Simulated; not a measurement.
## BaTiO$_{3}$: single-point calculation

BaTiO$_{3}$ (5 atoms in the cell), computed with DFT PBE, scalar-relativistic, plane waves, PAW, no spin polarisation.

The structure derives from a Materials Project entry. Figures and captions count atoms from 1; the log counts them from 0 in places.

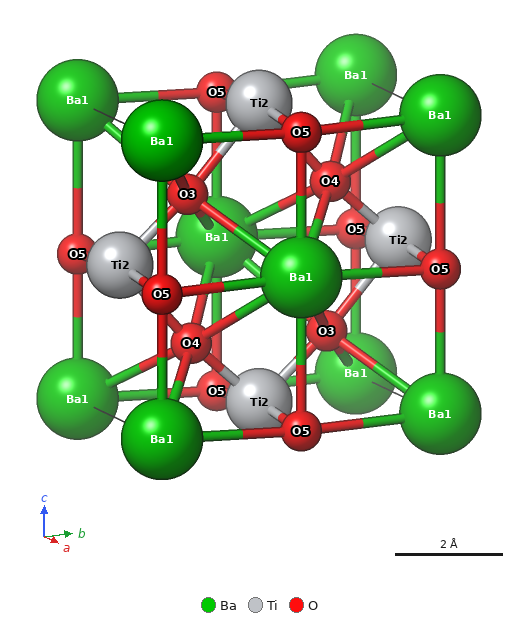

**Figure 1.** The input geometry (ball-and-stick view of the cell 2 times as large as that of the calculation, set on its symmetry axes, seen slightly off an axis; atoms are numbered from 1 in the order of the input).

### Results in brief

- outcome: converged
- space group (tolerance 0.01 Å): Amm2 (38)
- electrons treated: 40
- free energy: −10159.6159 eV
- Fermi energy: 11.093 eV
- gap on the k-point mesh: 2.20 eV
- pressure: 1.39 GPa
- largest force (length of the vector): 0.193 eV/Å
- hardware: 8 threads of Arm Neoverse V1, 24 GiB of memory available, shared host
- wall time: 0.73 s (CPU time 4.3 s)
- peak memory: 0.39 GiB

### Input file
```yaml
crystal:
  lattice:
    - [3.98333387, 0.0, 0.0]
    - [0.0, 2.8625951084, 2.875339531]
    - [0.0, -2.8625951084, 2.875339531]
  atoms:
    - { symbol: Ba, position: [0.0, 0.00341385, 0.00341385] }
    - { symbol: Ti, position: [0.5, 0.51850382, 0.51850382] }
    - { symbol: O, position: [0.5, 0.97842567, 0.4913519] }
    - { symbol: O, position: [0.5, 0.4913519, 0.97842567] }
    - { symbol: O, position: [0.0, 0.48820476, 0.48820476] }
basis:
  ecutwfc: 420
kpoints:
  mp_grid: { grid: [4, 4, 4] }
hamiltonian:
  xc: pbe
scf:
  occupations: { method: gaussian, width: 0.1 }
output:
  forces: true
  stress: true
  eigenvalues: true
```

Command:
```bash
dft run input.yaml --threads 8 --pin off --max-ram 16384MiB --backend cpu --events-out ev --progress --plain --runs-dir out
```

### Log
```
Engine: dft, aarch64-unknown-linux-gnu
Pseudopotentials: kind: paw
Pseudopotential: Ba, paw, valence charge 10, recommended cutoff 420 eV (normal), Ba.paw
Pseudopotential: Ti, paw, valence charge 12, recommended cutoff 420 eV (normal), Ti.paw
Pseudopotential: O, paw, valence charge 6, recommended cutoff 420 eV (normal), O.paw
Functional definition: PBE
  parameter kappa = 0.804
  parameter beta = 0.06672455060314922
  exchange = pbe_x(kappa = kappa, mu = beta*pi^2/3)
  correlation = pbe_c(beta = beta)
Crystal: 5 atoms, lattice volume = 65.573 Å³
Basis set: ecut = 420 eV, 1301 PW (Γ), exchange–correlation on 54×60×60 points (8 copies of the dense FFT grid, shifted against one another)
Bands: 25, of which v1, the nominal top of the filled ones, is band 20 counted from 1 (19 counted from 0)
Symmetry: 4 space group operations
Space group: Amm2 (ITA 38), of the structure as read, at distance tolerance 4.0e-5 Å
k-points: 21 of 64 (time reversal used)
Non-local potential: Ba, projectors of the file, l = 0: 3, l = 1: 2, l = 2: 2, l = 3: 2
Non-local potential: Ti, projectors of the file, l = 0: 3, l = 1: 2, l = 2: 3, l = 3: 1
Non-local potential: O, projectors of the file, l = 0: 2, l = 1: 2, l = 2: 1
PAW form: soft (Blöchl's): semilocal exchange-correlation on the pseudo side does not see the compensation charge
PAW one-centre angular grid: Ba, 194 points (default); XC on 64 Gauss nodes
PAW one-centre angular grid: Ti, 590 points (default); XC on 64 Gauss nodes
PAW one-centre angular grid: O, 110 points (default); XC on 64 Gauss nodes
Initial density: superposition of atomic densities (neutral atoms: chi_scale 0, normalization atom), corrected by the library's trained network
Initial wavefunctions: pseudopotential atomic-orbital guess
Functional: x = pbe(κ = 0.804, μ = 0.2195149727645171), c = pbe(β = 0.06672455060314922)
SCF iter   1: F=—  HF=-10159.615401 eV  |F-HF|=—  |Δ(HF+E_count)|=         —  Δρ=1.47e-3  dr2=9.10e-4  ethr=1.77e-3  ⟨swp⟩=5.9  Hψ=2555  notcnv=0
preconditioner: auto → Resta (q_TF=auto, 2.513 Å⁻¹)  ε∞=5.7  [insulator: Δε(μ)=2.181 eV  Ē_g=11.992 eV  σ=0.100 eV  W_gap=1.00  n_scr=18 (ndim 8)  ℏωp=25.9 eV  f_vac=0.000  D(μ)=0.00/eV (n_scr^D=0)  ε∞_Penn≈5.7]
SCF iter   2: F=—  HF=-10159.615777 eV  |F-HF|=—  |Δ(HF+E_count)|=   3.76e-4  Δρ=7.11e-4  dr2=2.14e-4  ethr=2.28e-6  ⟨swp⟩=2.0  Hψ=1052  notcnv=0
SCF iter   3: F=—  HF=-10159.615963 eV  |F-HF|=—  |Δ(HF+E_count)|=   1.86e-4  Δρ=1.21e-4  dr2=1.41e-5  ethr=5.35e-7  ⟨swp⟩=2.9  Hψ=831  notcnv=0
SCF iter   4: F=—  HF=-10159.615918 eV  |F-HF|=—  |Δ(HF+E_count)|=   4.49e-5  Δρ=4.61e-5  dr2=1.81e-6  ethr=3.53e-8  ⟨swp⟩=2.0  Hψ=886  notcnv=0
iter 5 did not close the SCF: its close was put off for the readings that it lacked (scf_convergence_deferred on its scf_iter line)
SCF iter   5: F=-10159.615918 eV  HF=-10159.615918 eV  |F-HF|=3.26e-8  |Δ(HF+E_count)|=   2.00e-9  Δρ=1.38e-5  dr2=9.76e-8  ethr=4.53e-9  ⟨swp⟩=2.9  Hψ=937  notcnv=0
SCF iter   6: F=-10159.615918 eV  HF=-10159.615918 eV  |F-HF|=5.46e-12  |Δ(HF+E_count)|=   1.08e-8  Δρ=4.54e-6  dr2=9.04e-9  ethr=2.44e-10  ⟨swp⟩=7.5  Hψ=2599  notcnv=0
SCF 1 converged in 6 iterations: F = -10159.615918 eV  dr2 = 9.04e-9
  greatest PAW one-centre occupation: 0.999 electrons in one spin orbital (limit 2), on the Ti atom at site 1 (counted from 0), in its partial waves of l = 0
SCF converged after 6 iterations
Free energy (F): -10159.615918 eV
Harris-Foulkes:  -10159.615918 eV  (|F-HF|=5.46e-12)
Internal energy: -10159.615918 eV  (E = F + TS)
E sigma→0 (E₀):  -10159.615918 eV
Fermi energy:    11.093433 eV
--- Per-component energies (eV) ---
  E_band       = -151.907573
  E_kinetic    = 969.595010
  E_local      = -2144.838998  (includes V_loc(G=0)·N_el)
  E_nonlocal   = 203.762213
  E_hartree    = 837.293389
  E_xc         = -491.220090
  E_vxc        = -545.778247  (∫ρ·V_xc dr)
  E_paw        = -6744.696195  (= ΣΔE_a)
  E_vpaw       = -309.245027  (= ΣTr[D̂ρ^β])
  E_aug_tail   = 0.007388  (compensation charges beyond the density's cutoff)
  E_ewald      = -2789.518635
  E_smearing   = -0.000000  (= −TS)
  E_closure    = 0.000000  (closes the sum)
  Σ components = -10159.615918   (vs F -10159.615918, Δ=0.00e0)
--- Forces (eV/Å), atoms counted from 1 ---
  atom   1  Ba    -0.00000000     0.00000000     0.04619425
  atom   2  Ti    -0.00000000     0.00000000     0.19284515
  atom   3  O     -0.00000000     0.00488952    -0.08028516
  atom   4  O     -0.00000000    -0.00488952    -0.08028516
  atom   5  O     -0.00000000     0.00000000    -0.07849463
  max |Σ_I F_I| component: 2.55e-5 eV/Å
--- Stress (GPa, compression-positive) ---
        1.288197       0.000000       0.000000
        0.000000       1.429239      -0.000000
        0.000000      -0.000000       1.447474
  P = ⅓ Tr σ = 1.3883 GPa (13.883 kbar)
--- Band table (eV; the first three rows and the last of 21) ---
  k-point 0: bands = ["-46.3618", "-22.6333", "-22.6317", "-22.5794", "-14.7446", "-6.7929", "-6.1570", "-6.1008", "0.0615", "0.0623", "0.0988", "7.7327", "7.7434", "7.7782", "8.6185", "8.6778", "8.8738", "9.5079", "9.5313", "9.6082", "12.1925", "12.3911", "12.4601", "14.2969", "14.3530"]
  k-point 1: bands = ["-46.3614", "-22.6546", "-22.6316", "-22.5785", "-14.6939", "-6.8499", "-6.1109", "-6.0655", "0.1310", "0.1717", "0.2612", "6.9071", "7.5771", "7.6117", "8.1551", "8.3242", "8.5536", "8.8051", "9.2816", "9.4249", "12.3285", "13.0285", "13.0350", "14.3061", "15.3689"]
  k-point 2: bands = ["-46.3611", "-22.6764", "-22.6307", "-22.5776", "-14.6419", "-6.9824", "-6.0850", "-5.9133", "0.2035", "0.2480", "0.4571", "6.1451", "7.3382", "7.3531", "7.8440", "8.1486", "8.2087", "8.3481", "9.0904", "9.2462", "12.3854", "13.6790", "13.7004", "14.2870", "16.0105"]
  k-point 20: bands = ["-46.3594", "-22.6717", "-22.6698", "-22.6283", "-14.5064", "-5.9783", "-5.9666", "-5.8545", "-0.6483", "-0.5655", "-0.5557", "5.6844", "6.3607", "6.3762", "7.5873", "7.6255", "7.6485", "9.8215", "9.9760", "9.9943", "14.2213", "14.2575", "14.3582", "16.4792", "16.6392"]
```

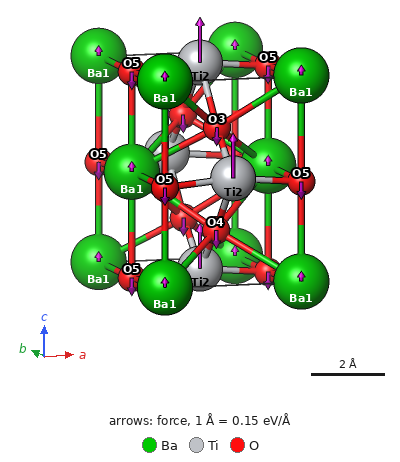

**Figure 2.** Forces on the atoms as pink arrows (ball-and-stick view of the cell 2 times as large as that of the calculation, set on its symmetry axes, seen slightly off an axis; atoms are numbered from 1 in the order of the input). The largest act on Ti2 (0.19 eV/Å); all 3 O atoms (0.08 eV/Å). The geometry is not a stationary point of this energy.

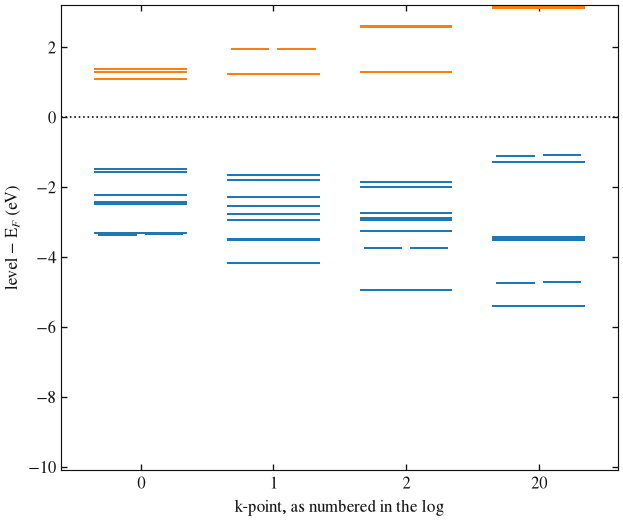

**Figure 3.** Kohn–Sham levels near the Fermi level (dotted) at the few k-points that the log prints; levels within 0.02 eV of each other stand side by side. Among these points the highest filled and lowest empty levels are 2.20 eV apart, which is the gap on the mesh.
